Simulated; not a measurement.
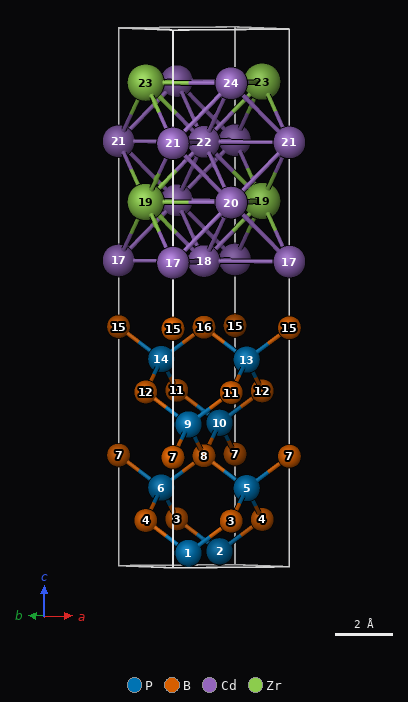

*The structure as given in the input (ball-and-stick view of the cell of the calculation, seen at an oblique angle; atoms are numbered from 1 in the order of the input). An atom can appear more than once, as a periodic image.*

## ZrCd3B4P4: geometry relaxation (part 1 of 3)

ZrCd3B4P4 (interface cell, 24 atoms in the cell), computed with DFT PBE, scalar-relativistic, plane waves, PAW, no spin polarisation.

The structure derives from an entry of the Crystallography Open Database. It belongs to a series of runs on one base structure; here: film shifted by (0.5, 0.5) in the plane. Figures and captions count atoms from 1; the log counts them from 0 in places.

## Input
```yaml
crystal:
  lattice:
    - [4.5483037496, 0.0, 0.0]
    - [0.0, 4.5483037496, 0.0]
    - [0.0, 0.0, 19.0311714189]
  atoms:
    - { symbol: P, position: [0.25, 0.25, 0.0262726865] }
    - { symbol: P, position: [-0.25, 0.75, 0.0262726865] }
    - { symbol: B, position: [-0.5, 0.0, 0.0860207657] }
    - { symbol: B, position: [0.0, 0.5, 0.0860207657] }
    - { symbol: P, position: [-0.25, 0.25, 0.1457688449] }
    - { symbol: P, position: [-0.75, 0.75, 0.1457688449] }
    - { symbol: B, position: [-1.0, 0.0, 0.2055169241] }
    - { symbol: B, position: [-0.5, 0.5, 0.2055169241] }
    - { symbol: P, position: [-0.75, 0.25, 0.2652650033] }
    - { symbol: P, position: [-1.25, 0.75, 0.2652650033] }
    - { symbol: B, position: [-1.5, 0.0, 0.3250130825] }
    - { symbol: B, position: [-1.0, 0.5, 0.3250130825] }
    - { symbol: P, position: [-1.25, 0.25, 0.3847611617] }
    - { symbol: P, position: [-1.75, 0.75, 0.3847611617] }
    - { symbol: B, position: [-2.0, 0.0, 0.4445092409] }
    - { symbol: B, position: [-1.5, 0.5, 0.4445092409] }
    - { symbol: Cd, position: [-1.0, 1.0, 0.5674654137] }
    - { symbol: Cd, position: [-0.5, 0.5, 0.5674654137] }
    - { symbol: Zr, position: [-1.0, 0.5, 0.6783648729] }
    - { symbol: Cd, position: [-0.5, 1.0, 0.6783648729] }
    - { symbol: Cd, position: [-1.0, 1.0, 0.7892643321] }
    - { symbol: Cd, position: [-0.5, 0.5, 0.7892643321] }
    - { symbol: Zr, position: [-1.0, 0.5, 0.9001637914] }
    - { symbol: Cd, position: [-0.5, 1.0, 0.9001637914] }
basis:
  ecutwfc: 420
kpoints:
  mp_grid: { grid: [8, 8, 2] }
hamiltonian:
  xc: pbe
scf:
  occupations: { method: gaussian, width: 0.1 }
output:
  forces: true
  stress: true
  eigenvalues: true
  populations: true
  write_density: true
  write_potential: true
  elf: true
  volumetric_format: npy
relax:
  adjacent_minimum: "off"
  f_tol: 0.02
  max_steps: 70
  cell: { fix: [a, b, gamma, alpha, beta], stress_tol: 0.15 }
```

Launch command:
```bash
dft run input.yaml --threads 4 --pin off --max-ram 10240MiB --backend cpu --events-out ev --progress --plain --runs-dir out
```

## What the program printed
```
Engine: dft, x86_64-unknown-linux-gnu
Pseudopotentials: kind: paw
Pseudopotential: P, paw, valence charge 5, recommended cutoff 420 eV (normal), P.paw
Pseudopotential: B, paw, valence charge 3, recommended cutoff 420 eV (normal), B.paw
Pseudopotential: Cd, paw, valence charge 20, recommended cutoff 420 eV (normal), Cd.paw
Pseudopotential: Zr, paw, valence charge 12, recommended cutoff 420 eV (normal), Zr.paw
Functional definition: PBE
  parameter kappa = 0.804
  parameter beta = 0.06672455060314922
  exchange = pbe_x(kappa = kappa, mu = beta*pi^2/3)
  correlation = pbe_c(beta = beta)
Crystal: 24 atoms, lattice volume = 393.699 Å³
Basis set: ecut = 420 eV, 7687 PW (Γ), exchange–correlation on 64×64×256 points (8 copies of the dense FFT grid, shifted against one another)
Bands: 128, of which v1, the nominal top of the filled ones, is band 104 counted from 1 (103 counted from 0)
Symmetry: 4 space group operations
Space group: Cmm2 (ITA 35), of the structure as read, at distance tolerance 7.3e-5 Å
k-points: 42 of 128
Non-local potential: P, projectors of the file, l = 0: 2, l = 1: 2, l = 2: 2
Non-local potential: B, projectors of the file, l = 0: 2, l = 1: 2, l = 2: 1
Non-local potential: Cd, projectors of the file, l = 0: 3, l = 1: 2, l = 2: 2, l = 3: 1
Non-local potential: Zr, projectors of the file, l = 0: 3, l = 1: 2, l = 2: 2, l = 3: 2
PAW form: soft (Blöchl's): semilocal exchange-correlation on the pseudo side does not see the compensation charge
PAW one-centre angular grid: P, 110 points (default); XC on 64 Gauss nodes
PAW one-centre angular grid: B, 110 points (default); XC on 64 Gauss nodes
PAW one-centre angular grid: Cd, 590 points (default); XC on 64 Gauss nodes
PAW one-centre angular grid: Zr, 590 points (default); XC on 64 Gauss nodes
Initial density: superposition of atomic densities (neutral atoms: chi_scale 0, normalization atom), corrected by the library's trained network
Initial wavefunctions: pseudopotential atomic-orbital guess
Functional: x = pbe(κ = 0.804, μ = 0.2195149727645171), c = pbe(β = 0.06672455060314922)
SCF iter   1: F=—  HF=-65188.764114 eV  |F-HF|=—  |Δ(HF+E_count)|=         —  Δρ=7.71e-3  dr2=5.08e0  ethr=1.77e-3  ⟨swp⟩=7.9  Hψ=24135  notcnv=0  defer=92
preconditioner: auto → Kerker (q_TF=auto, 2.453 Å⁻¹)  [metal: Δε(μ)=0.005 eV  Ē_g=9.360 eV  σ=0.100 eV  W_gap=0.03  n_scr=102 (ndim 8)  ℏωp=22.5 eV  f_vac=0.004  D(μ)=8.91/eV (n_scr^D=60)]
SCF iter   2: F=—  HF=-65188.661503 eV  |F-HF|=—  |Δ(HF+E_count)|=   1.03e-1  Δρ=4.82e-3  dr2=2.88e0  ethr=1.77e-3  ⟨swp⟩=1.0  Hψ=6216  notcnv=0  defer=96
SCF iter   3: F=—  HF=-65188.550262 eV  |F-HF|=—  |Δ(HF+E_count)|=   1.11e-1  Δρ=1.81e-3  dr2=3.14e-1  ethr=1.38e-3  ⟨swp⟩=2.0  Hψ=4993  notcnv=0  defer=110
SCF iter   4: F=—  HF=-65188.528093 eV  |F-HF|=—  |Δ(HF+E_count)|=   2.22e-2  Δρ=9.72e-4  dr2=1.15e-1  ethr=1.51e-4  ⟨swp⟩=2.0  Hψ=6643  notcnv=0  defer=457
SCF iter   5: F=—  HF=-65188.520534 eV  |F-HF|=—  |Δ(HF+E_count)|=   7.56e-3  Δρ=5.12e-4  dr2=1.27e-2  ethr=5.52e-5  ⟨swp⟩=2.0  Hψ=5200  notcnv=0  defer=457
SCF iter   6: F=—  HF=-65188.519559 eV  |F-HF|=—  |Δ(HF+E_count)|=   9.75e-4  Δρ=2.45e-4  dr2=1.17e-3  ethr=6.13e-6  ⟨swp⟩=2.0  Hψ=5728  notcnv=0  defer=457
SCF iter   7: F=—  HF=-65188.519492 eV  |F-HF|=—  |Δ(HF+E_count)|=   6.76e-5  Δρ=7.02e-5  dr2=1.42e-4  ethr=5.63e-7  ⟨swp⟩=2.6  Hψ=7844  notcnv=0  defer=457
SCF iter   8: F=—  HF=-65188.519477 eV  |F-HF|=—  |Δ(HF+E_count)|=   1.45e-5  Δρ=2.13e-5  dr2=1.11e-5  ethr=6.84e-8  ⟨swp⟩=2.0  Hψ=5965  notcnv=0  defer=457
SCF iter   9: F=—  HF=-65188.519875 eV  |F-HF|=—  |Δ(HF+E_count)|=   3.98e-4  Δρ=6.85e-6  dr2=1.00e-6  ethr=5.33e-9  ⟨swp⟩=2.0  Hψ=6193  notcnv=0  defer=512
SCF iter  10: F=—  HF=-65188.519875 eV  |F-HF|=—  |Δ(HF+E_count)|=   6.12e-8  Δρ=2.96e-6  dr2=1.67e-7  ethr=4.83e-10  ⟨swp⟩=2.0  Hψ=6066  notcnv=0  defer=512
SCF iter  11: F=-65188.519875 eV  HF=-65188.519875 eV  |F-HF|=2.62e-8  |Δ(HF+E_count)|=   5.10e-9  Δρ=1.64e-6  dr2=3.25e-8  ethr=4.81e-11  ⟨swp⟩=19.6  Hψ=42186  notcnv=0
SCF 1 converged in 11 iterations: F = -65188.519875 eV  dr2 = 3.25e-8
  greatest PAW one-centre occupation: 1.000 electrons in one spin orbital (limit 2), on the Cd atom at site 17 (counted from 0), in its partial waves of l = 0
relax step   1: F+E_penalty+E_count = -65188.51987508 eV  Δ(F+E_penalty+E_count) = +0.000e0 eV  max|allowed force component| = 1.455e0 eV/Å  Δτ_max = 0.0000 Å  P = -2.785 GPa  Ω = 393.699 Å³  fix = [a, b, alpha, beta, gamma]  reactions: a -2.766, b -2.766 GPa; gamma +0.145 GPa/rad  (11 SCF iters, dr2 threshold 1.00e-7 eV, accepted)
Crystal: 24 atoms, lattice volume = 389.749 Å³
Basis set: ecut = 420 eV, 7615 PW (Γ), exchange–correlation on 64×64×256 points (8 copies of the dense FFT grid, shifted against one another)
Initial density: handed on by an earlier stage of this run
Initial wavefunctions: those handed on with the density
iter 1 solved again at ethr=1.49e-3 eV; its pass at ethr=3.10e-3 eV (dr2=3.11e0 eV) is discarded
SCF iter   1: F=—  HF=-65189.190381 eV  |F-HF|=—  |Δ(HF+E_count)|=         —  Δρ=9.02e-3  dr2=3.11e0  ethr=1.49e-3  ⟨swp⟩=2.5  Hψ=24814  notcnv=0
preconditioner: auto → Kerker (q_TF=auto, 2.457 Å⁻¹)  [metal: Δε(μ)=0.009 eV  Ē_g=9.390 eV  σ=0.100 eV  W_gap=0.05  n_scr=102 (ndim 8)  ℏωp=22.6 eV  f_vac=0.003  D(μ)=7.98/eV (n_scr^D=46)]
SCF iter   2: F=—  HF=-65189.079461 eV  |F-HF|=—  |Δ(HF+E_count)|=   1.11e-1  Δρ=4.89e-3  dr2=1.12e0  ethr=1.49e-3  ⟨swp⟩=1.2  Hψ=5415  notcnv=0
SCF iter   3: F=—  HF=-65189.017991 eV  |F-HF|=—  |Δ(HF+E_count)|=   6.15e-2  Δρ=8.89e-4  dr2=6.05e-2  ethr=5.39e-4  ⟨swp⟩=2.3  Hψ=6435  notcnv=0
SCF iter   4: F=—  HF=-65189.013250 eV  |F-HF|=—  |Δ(HF+E_count)|=   4.74e-3  Δρ=4.19e-4  dr2=1.03e-2  ethr=2.91e-5  ⟨swp⟩=2.0  Hψ=6164  notcnv=0  defer=1
SCF iter   5: F=—  HF=-65189.012733 eV  |F-HF|=—  |Δ(HF+E_count)|=   5.17e-4  Δρ=2.55e-4  dr2=2.41e-3  ethr=4.94e-6  ⟨swp⟩=1.8  Hψ=5723  notcnv=0  defer=7
SCF iter   6: F=—  HF=-65189.012569 eV  |F-HF|=—  |Δ(HF+E_count)|=   1.64e-4  Δρ=1.31e-4  dr2=6.04e-4  ethr=1.16e-6  ⟨swp⟩=2.1  Hψ=6242  notcnv=0  defer=8
SCF iter   7: F=—  HF=-65189.012955 eV  |F-HF|=—  |Δ(HF+E_count)|=   3.86e-4  Δρ=5.10e-5  dr2=1.31e-4  ethr=2.90e-7  ⟨swp⟩=2.1  Hψ=6107  notcnv=0  defer=11
SCF iter   8: F=—  HF=-65189.012943 eV  |F-HF|=—  |Δ(HF+E_count)|=   1.19e-5  Δρ=1.91e-5  dr2=1.76e-5  ethr=6.29e-8  ⟨swp⟩=2.0  Hψ=5723  notcnv=0  defer=12
SCF iter   9: F=—  HF=-65189.012942 eV  |F-HF|=—  |Δ(HF+E_count)|=   1.33e-6  Δρ=8.62e-6  dr2=3.69e-6  ethr=8.45e-9  ⟨swp⟩=2.0  Hψ=5957  notcnv=0  defer=13
SCF iter  10: F=-65189.012941 eV  HF=-65189.012942 eV  |F-HF|=7.99e-7  |Δ(HF+E_count)|=   1.64e-7  Δρ=5.37e-6  dr2=8.35e-7  ethr=1.15e-9  ⟨swp⟩=18.6  Hψ=45421  notcnv=0
SCF 2 converged in 10 iterations: F = -65189.012941 eV  dr2 = 8.35e-7
relax step   2: F+E_penalty+E_count = -65189.01294112 eV  Δ(F+E_penalty+E_count) = -4.931e-1 eV  max|allowed force component| = 7.001e-1 eV/Å  Δτ_max = 0.1949 Å  P = -1.929 GPa  Ω = 389.749 Å³  energy of the carried Pulay correction = +2.014e-3 eV  fix = [a, b, alpha, beta, gamma]  reactions: a -2.660, b -2.660 GPa; gamma +0.395 GPa/rad  (10 SCF iters, dr2 threshold 2.40e-6 eV, accepted)
Crystal: 24 atoms, lattice volume = 389.806 Å³
iter 1 solved again at ethr=6.12e-4 eV; its pass at ethr=3.10e-3 eV (dr2=1.27e0 eV) is discarded
SCF iter   1: F=—  HF=-65189.123456 eV  |F-HF|=—  |Δ(HF+E_count)|=         —  Δρ=5.01e-3  dr2=1.21e0  ethr=6.12e-4  ⟨swp⟩=2.3  Hψ=20190  notcnv=0  defer=2
preconditioner: auto → Kerker (q_TF=auto, 2.457 Å⁻¹)  [metal: Δε(μ)=0.005 eV  Ē_g=9.426 eV  σ=0.100 eV  W_gap=0.03  n_scr=102 (ndim 8)  ℏωp=22.6 eV  f_vac=0.003  D(μ)=8.07/eV (n_scr^D=46)]
SCF iter   2: F=—  HF=-65189.087636 eV  |F-HF|=—  |Δ(HF+E_count)|=   3.58e-2  Δρ=2.77e-3  dr2=4.99e-1  ethr=5.84e-4  ⟨swp⟩=1.5  Hψ=5469  notcnv=0  defer=2
SCF iter   3: F=—  HF=-65189.064735 eV  |F-HF|=—  |Δ(HF+E_count)|=   2.29e-2  Δρ=6.07e-4  dr2=3.92e-2  ethr=2.40e-4  ⟨swp⟩=1.7  Hψ=5515  notcnv=0  defer=2
SCF iter   4: F=—  HF=-65189.062156 eV  |F-HF|=—  |Δ(HF+E_count)|=   2.58e-3  Δρ=2.66e-4  dr2=5.98e-3  ethr=1.88e-5  ⟨swp⟩=2.0  Hψ=6073  notcnv=0  defer=2
SCF iter   5: F=—  HF=-65189.061824 eV  |F-HF|=—  |Δ(HF+E_count)|=   3.31e-4  Δρ=1.25e-4  dr2=1.82e-3  ethr=2.87e-6  ⟨swp⟩=1.5  Hψ=5619  notcnv=0  defer=2
SCF iter   6: F=—  HF=-65189.062168 eV  |F-HF|=—  |Δ(HF+E_count)|=   3.44e-4  Δρ=7.78e-5  dr2=2.21e-4  ethr=8.73e-7  ⟨swp⟩=1.9  Hψ=5752  notcnv=0  defer=11
SCF iter   7: F=—  HF=-65189.062148 eV  |F-HF|=—  |Δ(HF+E_count)|=   2.02e-5  Δρ=4.99e-5  dr2=2.85e-5  ethr=1.06e-7  ⟨swp⟩=2.0  Hψ=9754  notcnv=0  defer=11
SCF iter   8: F=—  HF=-65189.062143 eV  |F-HF|=—  |Δ(HF+E_count)|=   4.27e-6  Δρ=1.39e-5  dr2=2.80e-6  ethr=1.37e-8  ⟨swp⟩=2.0  Hψ=9229  notcnv=0  defer=11
SCF iter   9: F=-65189.062143 eV  HF=-65189.062143 eV  |F-HF|=1.01e-7  |Δ(HF+E_count)|=   1.36e-7  Δρ=4.21e-6  dr2=2.41e-7  ethr=1.15e-9  ⟨swp⟩=17.0  Hψ=43707  notcnv=0
SCF 3 converged in 9 iterations: F = -65189.062143 eV  dr2 = 2.41e-7
relax step   3: F+E_penalty+E_count = -65189.06214308 eV  Δ(F+E_penalty+E_count) = -4.920e-2 eV  max|allowed force component| = 2.444e-1 eV/Å  Δτ_max = 0.1003 Å  P = -1.659 GPa  Ω = 389.806 Å³  energy of the carried Pulay correction = +1.985e-3 eV  fix = [a, b, alpha, beta, gamma]  reactions: a -2.511, b -2.511 GPa; gamma +0.726 GPa/rad  (9 SCF iters, dr2 threshold 2.40e-6 eV, accepted)
Crystal: 24 atoms, lattice volume = 389.608 Å³
iter 1 solved again at ethr=7.69e-5 eV; its pass at ethr=3.10e-3 eV (dr2=1.60e-1 eV) is discarded
SCF iter   1: F=—  HF=-65189.079640 eV  |F-HF|=—  |Δ(HF+E_count)|=         —  Δρ=1.83e-3  dr2=1.64e-1  ethr=7.69e-5  ⟨swp⟩=1.9  Hψ=17631  notcnv=0
preconditioner: auto → Kerker (q_TF=auto, 2.457 Å⁻¹)  [metal: Δε(μ)=0.010 eV  Ē_g=9.449 eV  σ=0.100 eV  W_gap=0.06  n_scr=102 (ndim 8)  ℏωp=22.6 eV  f_vac=0.003  D(μ)=7.43/eV (n_scr^D=38)]
SCF iter   2: F=—  HF=-65189.074277 eV  |F-HF|=—  |Δ(HF+E_count)|=   5.36e-3  Δρ=1.07e-3  dr2=7.75e-2  ethr=7.69e-5  ⟨swp⟩=1.1  Hψ=5388  notcnv=0
SCF iter   3: F=—  HF=-65189.069975 eV  |F-HF|=—  |Δ(HF+E_count)|=   4.30e-3  Δρ=2.69e-4  dr2=6.43e-3  ethr=3.73e-5  ⟨swp⟩=1.6  Hψ=5534  notcnv=0
SCF iter   4: F=—  HF=-65189.069591 eV  |F-HF|=—  |Δ(HF+E_count)|=   3.84e-4  Δρ=9.07e-5  dr2=8.96e-4  ethr=3.09e-6  ⟨swp⟩=2.0  Hψ=6086  notcnv=0
SCF iter   5: F=—  HF=-65189.069975 eV  |F-HF|=—  |Δ(HF+E_count)|=   3.85e-4  Δρ=5.19e-5  dr2=2.20e-4  ethr=4.31e-7  ⟨swp⟩=1.9  Hψ=5794  notcnv=0
SCF iter   6: F=—  HF=-65189.069959 eV  |F-HF|=—  |Δ(HF+E_count)|=   1.60e-5  Δρ=3.64e-5  dr2=3.93e-5  ethr=1.06e-7  ⟨swp⟩=1.9  Hψ=5849  notcnv=0
SCF iter   7: F=—  HF=-65189.069955 eV  |F-HF|=—  |Δ(HF+E_count)|=   3.88e-6  Δρ=1.49e-5  dr2=5.91e-6  ethr=1.89e-8  ⟨swp⟩=2.0  Hψ=6289  notcnv=0
SCF iter   8: F=-65189.069955 eV  HF=-65189.069955 eV  |F-HF|=3.07e-7  |Δ(HF+E_count)|=   5.01e-7  Δρ=4.89e-6  dr2=5.03e-7  ethr=1.15e-9  ⟨swp⟩=16.8  Hψ=43364  notcnv=0
SCF 4 converged in 8 iterations: F = -65189.069955 eV  dr2 = 5.03e-7
relax step   4: F+E_penalty+E_count = -65189.06995463 eV  Δ(F+E_penalty+E_count) = -7.812e-3 eV  max|allowed force component| = 4.796e-2 eV/Å  Δτ_max = 0.0328 Å  P = -1.666 GPa  Ω = 389.608 Å³  energy of the carried Pulay correction = +2.086e-3 eV  fix = [a, b, alpha, beta, gamma]  reactions: a -2.504, b -2.504 GPa; gamma +0.745 GPa/rad  (8 SCF iters, dr2 threshold 2.40e-6 eV, accepted)
Crystal: 24 atoms, lattice volume = 389.579 Å³
iter 1 solved again at ethr=8.76e-7 eV; its pass at ethr=3.10e-3 eV (dr2=1.82e-3 eV) is discarded
SCF iter   1: F=—  HF=-65189.070259 eV  |F-HF|=—  |Δ(HF+E_count)|=         —  Δρ=3.35e-4  dr2=1.82e-3  ethr=8.76e-7  ⟨swp⟩=2.5  Hψ=17315  notcnv=0
preconditioner: auto → Kerker (q_TF=auto, 2.457 Å⁻¹)  [metal: Δε(μ)=0.022 eV  Ē_g=9.443 eV  σ=0.100 eV  W_gap=0.12  n_scr=102 (ndim 8)  ℏωp=22.6 eV  f_vac=0.003  D(μ)=7.76/eV (n_scr^D=38)]
SCF iter   2: F=—  HF=-65189.070154 eV  |F-HF|=—  |Δ(HF+E_count)|=   1.06e-4  Δρ=1.93e-4  dr2=7.29e-4  ethr=8.76e-7  ⟨swp⟩=1.0  Hψ=5376  notcnv=0
SCF iter   3: F=—  HF=-65189.070078 eV  |F-HF|=—  |Δ(HF+E_count)|=   7.58e-5  Δρ=2.92e-5  dr2=5.49e-5  ethr=3.50e-7  ⟨swp⟩=2.0  Hψ=5756  notcnv=0
SCF iter   4: F=—  HF=-65189.070534 eV  |F-HF|=—  |Δ(HF+E_count)|=   4.56e-4  Δρ=9.33e-6  dr2=7.02e-6  ethr=2.64e-8  ⟨swp⟩=2.0  Hψ=5907  notcnv=0
SCF iter   5: F=—  HF=-65189.070534 eV  |F-HF|=—  |Δ(HF+E_count)|=   2.76e-7  Δρ=6.05e-6  dr2=8.90e-7  ethr=3.37e-9  ⟨swp⟩=2.0  Hψ=5882  notcnv=0
SCF iter   6: F=—  HF=-65189.070534 eV  |F-HF|=—  |Δ(HF+E_count)|=   5.59e-8  Δρ=2.73e-6  dr2=2.85e-7  ethr=6.91e-11  ⟨swp⟩=15.4  Hψ=40576  notcnv=0
SCF iter   7: F=-65189.070534 eV  HF=-65189.070534 eV  |F-HF|=7.56e-8  |Δ(HF+E_count)|=   1.75e-8  Δρ=1.16e-6  dr2=7.90e-8  ethr=6.91e-11  ⟨swp⟩=9.0  Hψ=29201  notcnv=0
SCF 5 converged in 7 iterations: F = -65189.070534 eV  dr2 = 7.90e-8
relax step   5: F+E_penalty+E_count = -65189.07053369 eV  Δ(F+E_penalty+E_count) = -5.791e-4 eV  max|allowed force component| = 1.226e-2 eV/Å  Δτ_max = 0.0077 Å  P = -1.670 GPa  Ω = 389.579 Å³  energy of the carried Pulay correction = +2.101e-3 eV  fix = [a, b, alpha, beta, gamma]  reactions: a -2.505, b -2.505 GPa; gamma +0.749 GPa/rad  (7 SCF iters, dr2 threshold 1.44e-7 eV, accepted)
Initial wavefunctions: pseudopotential atomic-orbital guess (no wavefunctions were taken with the density)
iter 1 solved again at ethr=2.42e-6 eV; its pass at ethr=3.10e-3 eV (dr2=5.03e-3 eV) is discarded
```

The PBE cell relaxation behind this (24 atoms in its input) took 3.7 min of wall time on 4 threads of Intel Xeon 6975P-C (Granite Rapids), with a peak memory of 2.3 GiB. The host was shared, so the time is rough. The program was a development build.
